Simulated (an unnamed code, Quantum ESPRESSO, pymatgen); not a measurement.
# Which functional reproduces the cell of Al2O3 (corundum)?, part 2 of 2

A determination of Al2O3 (corundum) (doi:10.1107/S1600576714003379, 2014; from the Crystallography Open Database) has the symmetry R-3c by its coordinates and, in the standard setting, a = 4.7582 Å, c = 12.9897 Å, at 298 K. The entry comes from a compilation or from a paper whose title names another subject. Of 10 other database entries left by a screen for date, conditions and known doubts (one for each paper, copies merged, outliers from papers on other subjects dropped), 10 agree within 0.3 % on the edges; their volumes differ by -0.2 to +0.5 %. An edge of 4.76026 Å at 300 K is reported in pmc:8703277. The database also has entries of this formula in Pna2_1 and C2/m, which weren't examined. The calculations give a static lattice, without the thermal and zero-point expansion that the measured cell holds, so a cell somewhat smaller than measured can be the better one. How near does each level of theory come, and at what cost?

Plane-wave DFT relaxations.

So far, conv a (Å): step 2 (PBE, the base run) 4.81; step 3 (LDA) 4.73; step 4 (PBEsol) 4.77; step 5 (RPBE) 4.84.

**6. r2SCAN**

Level of this step: DFT, r2SCAN, plane waves, PAW files of the set soft_1, scalar-relativistic, no spin, cell and ions relaxed at zero pressure, no thermal or zero-point expansion; PAW set soft_1 (unnamed code).

One rung up, r2SCAN tells covalent, metallic and weak bonds apart. The cutoff is 500 eV.

Input file input.yaml:

```yaml
crystal:
  lattice:
    - [2.379076, 1.373560169, 4.3299]
    - [-2.379076, 1.373560169, 4.3299]
    - [0.0, -2.747120338, 4.3299]
  atoms:
    - { symbol: Al, position: [0.35229, 0.35229, 0.35229] }
    - { symbol: Al, position: [0.14771, 0.14771, 0.14771] }
    - { symbol: Al, position: [0.64771, 0.64771, 0.64771] }
    - { symbol: Al, position: [0.85229, 0.85229, 0.85229] }
    - { symbol: O, position: [0.55621, 0.94379, 0.25] }
    - { symbol: O, position: [0.25, 0.55621, 0.94379] }
    - { symbol: O, position: [0.94379, 0.25, 0.55621] }
    - { symbol: O, position: [0.44379, 0.05621, 0.75] }
    - { symbol: O, position: [0.75, 0.44379, 0.05621] }
    - { symbol: O, position: [0.05621, 0.75, 0.44379] }
kpoints:
  mp_grid: { grid: [7, 7, 7] }
scf:
  occupations: { method: fermi_dirac, width: 0.05 }
hamiltonian:
  xc: r2scan
  pseudopotentials: { kind: paw, paw: { folder: soft_1 } }
relax:
  f_tol: 0.01
  max_steps: 60
  cell: { stress_tol: 0.02 }
output:
  forces: true
  stress: true
```

On the command line:

```
$ dft run input.yaml --threads 8 --pin off --max-ram 16384MiB --backend cpu --events-out ev --progress --plain --runs-dir out
```

Numbers of over 12 decimals in the logs are rounded to 6 here.

What it wrote:

```text
[...]
Crystal: 10 atoms, lattice volume = 84.896 Å³
Basis set: ecut = 500 eV, 2169 PW (Γ), exchange–correlation on 160×160×160 points (64 copies of the dense FFT grid, shifted against one another)
Bands: 34, of which v1, the nominal top of the filled ones, is band 24 counted from 1 (23 counted from 0)
Symmetry: 12 space group operations
[...]
k-points: 44 of 343
[...]
- { symbol: Al, position: [0.648155, 0.648155, 0.648155] }
    - { symbol: Al, position: [0.851845, 0.851845, 0.851845] }
    - { symbol: O, position: [0.556325, 0.943675, 0.250000] }
    - { symbol: O, position: [0.250000, 0.556325, 0.943675] }
    - { symbol: O, position: [0.943675, 0.250000, 0.556325] }
    - { symbol: O, position: [0.443675, 0.056325, 0.750000] }
    - { symbol: O, position: [0.75, 0.443675, 0.056325] }
    - { symbol: O, position: [0.056325, 0.75, 0.443675] }
[key lines of the parts left out:]
SCF converged after 3 iterations
Free energy (F): -5590.662906 eV
Fermi energy:    10.956247 eV
P = ⅓ Tr σ = -0.0035 GPa (-0.035 kbar)
```

Elapsed: 12 s, on 8 threads of Arm Neoverse V1, shared host; peak memory 0.78 GiB.

The PAW files were generated with PBE; the program regenerates their frozen core for this functional.

Conventional cell: a = 4.7578 Å (-0.01 %), c = 12.9922 Å (+0.02 %); volume 8.490 Å³ an atom.

r2SCAN: volume error 0.0 %, against +3.1 % for PBE; the edges move by 1.04 % at most.

**7. PBEsol (QE, GBRV)**

Another program, Quantum ESPRESSO, with other potentials tests how much of the PBEsol result belongs to the implementation.

Input file pw.in:

```
&control
  calculation = 'vc-relax'
  pseudo_dir = './'
  outdir = './tmp'
  disk_io = 'none'
  tstress = .true.
  tprnfor = .true.
  forc_conv_thr = 3.89e-04
  etot_conv_thr = 1.0e-4
  nstep = 60
/
&system
  ibrav = 0
  nat = 10
  ntyp = 2
  ecutwfc = 40
  ecutrho = 240
  occupations = 'smearing'
  smearing = 'fd'
  degauss = 0.00367
/
&electrons
  conv_thr = 5.0e-08
  mixing_beta = 0.4
  electron_maxstep = 120
/
&ions
/
&cell
  press_conv_thr = 0.15
/
ATOMIC_SPECIES
  Al 26.982 al_pbesol_v1.uspp.F.UPF
  O 15.999 o_pbesol_v1.2.uspp.F.UPF
CELL_PARAMETERS angstrom
  2.37907600 1.37356017 4.32990000
  -2.37907600 1.37356017 4.32990000
  0.00000000 -2.74712034 4.32990000
ATOMIC_POSITIONS crystal
  Al 0.35229000 0.35229000 0.35229000
  Al 0.14771000 0.14771000 0.14771000
  Al 0.64771000 0.64771000 0.64771000
  Al 0.85229000 0.85229000 0.85229000
  O 0.55621000 0.94379000 0.25000000
  O 0.25000000 0.55621000 0.94379000
  O 0.94379000 0.25000000 0.55621000
  O 0.44379000 0.05621000 0.75000000
  O 0.75000000 0.44379000 0.05621000
  O 0.05621000 0.75000000 0.44379000
K_POINTS automatic
  7 7 7 0 0 0
```

On the command line:

```
$ OMP_NUM_THREADS=1 mpirun -n 8 pw.x -nk 8 -in pw.in > pw.x.log
```

What it wrote:

```text
Program PWSCF v.7.5 starts

     This program is part of the open-source Quantum ESPRESSO suite
     for quantum simulation of materials; please cite
         "P. Giannozzi et al., J. Phys.:Condens. Matter 21 395502 (2009);
         "P. Giannozzi et al., J. Phys.:Condens. Matter 29 465901 (2017);
         "P. Giannozzi et al., J. Chem. Phys. 152 154105 (2020);
          URL
     in publications or presentations arising from this work. More details at

[...]
-0.00000000   0.00000168  -0.00000000           -0.00        0.25       -0.00
   0.00000000  -0.00000000   0.00000207            0.00       -0.00        0.30

     Message from routine punch:
     Nothing written, as per user request (disk_io='none')

     [... timings left out ...]
=------------------------------------------------------------------------------=
   JOB DONE.
=------------------------------------------------------------------------------=
[key lines of the parts left out:]
!    total energy              =    -221.40920184 Ry
the Fermi energy is    12.0239 ev
convergence has been achieved in  11 iterations
```

Conventional cell: a = 4.7798 Å (+0.45 %), c = 13.0281 Å (+0.30 %); volume 8.592 Å³ an atom.

PBEsol (QE, GBRV): volume error +1.2 %, against +0.8 % for PBEsol; the edges move by 0.14 % at most.

**8. PBE-D3(BJ)**

Semilocal functionals miss long-range dispersion, so an attractive term is added, which should shrink the cell.

Changes to input.yaml since step 6:

```diff
@@ -21,4 +21,5 @@
 hamiltonian:
-  xc: r2scan
+  xc: pbe
   pseudopotentials: { kind: paw, paw: { folder: soft_1 } }
+  dispersion: d3bj
 relax:
```

On the command line:

```
$ dft run input.yaml --threads 8 --pin off --max-ram 16384MiB --backend cpu --events-out ev --progress --plain --runs-dir out
```

What it wrote:

```text
[...]
Crystal: 10 atoms, lattice volume = 84.896 Å³
Basis set: ecut = 420 eV, 1653 PW (Γ), exchange–correlation on 72×72×72 points (8 copies of the dense FFT grid, shifted against one another)
Bands: 34, of which v1, the nominal top of the filled ones, is band 24 counted from 1 (23 counted from 0)
Symmetry: 12 space group operations
[...]
k-points: 44 of 343
[...]
- { symbol: Al, position: [0.647924, 0.647924, 0.647924] }
    - { symbol: Al, position: [0.852076, 0.852076, 0.852076] }
    - { symbol: O, position: [0.556386, 0.943614, 0.250000] }
    - { symbol: O, position: [0.250000, 0.556386, 0.943614] }
    - { symbol: O, position: [0.943614, 0.25, 0.556386] }
    - { symbol: O, position: [0.443614, 0.056386, 0.750000] }
    - { symbol: O, position: [0.75, 0.443614, 0.056386] }
    - { symbol: O, position: [0.056386, 0.75, 0.443614] }
[key lines of the parts left out:]
SCF converged after 4 iterations
Free energy (F): -5571.976635 eV
Fermi energy:    10.687896 eV
P = ⅓ Tr σ = 0.0022 GPa (0.022 kbar)
```

It took 6.6 s on 8 threads; peak memory 0.52 GiB.

Conventional cell: a = 4.7790 Å (+0.44 %), c = 13.0356 Å (+0.35 %); volume 8.594 Å³ an atom.

PBE-D3(BJ): volume error +1.2 %, against +3.1 % for PBE; the edges move by 0.65 % at most.

**9. Side by side**

```csv
run,Δa (%),Δc (%),c/a,ΔV (%),largest atom shift from the start (Å),wall time
PBE,+1.05,+1.01,2.7291,+3.1,0.002,9 s
LDA,-0.62,-0.77,2.7260,-2.0,0.004,6.5 s
PBEsol,+0.32,+0.18,2.7262,+0.8,0.003,7.5 s
RPBE,+1.75,+1.80,2.7313,+5.4,0.003,7.3 s
r2SCAN,-0.01,+0.02,2.7307,0.0,0.006,12 s
"PBEsol (QE, GBRV)",+0.45,+0.30,2.7257,+1.2,0.002,–
PBE-D3(BJ),+0.44,+0.35,2.7277,+1.2,0.003,6.6 s
```

The measured c/a is 2.7300. Shifts are changes of fractional coordinates times the final cell. The unnamed code times are on 8 threads of Arm Neoverse V1, shared host.

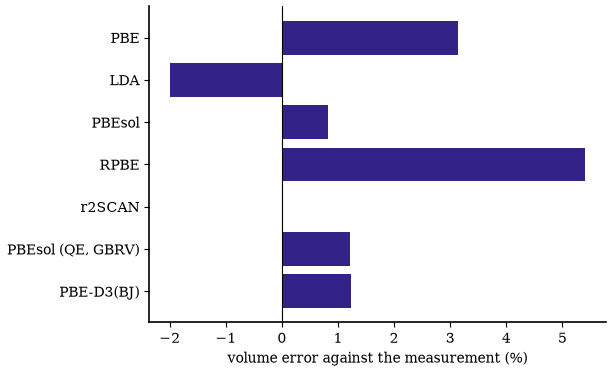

Volume error of each run; bars to the left are cells smaller than measured.

**10. Results**

```json
{"measured volume": "8.490 Å³ an atom", "range over the levels shown, base settings": "-2.0 to +5.4 %", "a, r2SCAN": "4.7578 Å (measured 4.7582 Å)", "c, r2SCAN": "12.9922 Å (measured 12.9897 Å)"}
```

Among the levels shown here at base settings, second runs of a level in another program or with other potentials apart, nearest the measured volume is r2SCAN (0.0 %) and furthest RPBE (+5.4 %). Thermal and zero-point motion add to the measured volume, from a few tenths of a percent in stiff or open networks to a few percent in soft salts, soft metals and crystals of the lightest elements, and a static lattice lacks it, so the fair target lies somewhat below the measured value, by an amount that wasn't calculated. The other entries differ from the reference by up to 0.5 % in volume. The order among levels that lie close together is therefore not settled, and convergence was looked at for the base level at most. LDA and PBE bracket the measured volume, as they mostly do. Dispersion changes the volume by -1.9 points in PBE-D3(BJ). PBEsol (QE, GBRV) lands +0.4 points from the PBEsol run in the unnamed code; its own cutoff and mesh weren't tested. Among the unnamed-code levels shown, wall times run from 6.5 s (LDA) to 12 s (r2SCAN); they depend on the number of relaxation steps and on a shared host as well as on the functional. The series held 17 more runs that this account leaves out, of which 6 used unsound settings on purpose. Further levels at base settings are among them, so «nearest», «furthest» and the ranges hold for the levels shown alone.

[Logs are printed without paths, hosts, clocks, repeated set-up lines and the standing remarks that a program may print on its own settings, such as how far it seeks lower states.]

[Hosts, paths, dates, database ids (printed as entryN), source tags and the programs' standing remarks are cut or masked in the printed files.]

[Quantum ESPRESSO's closing line is left out.]
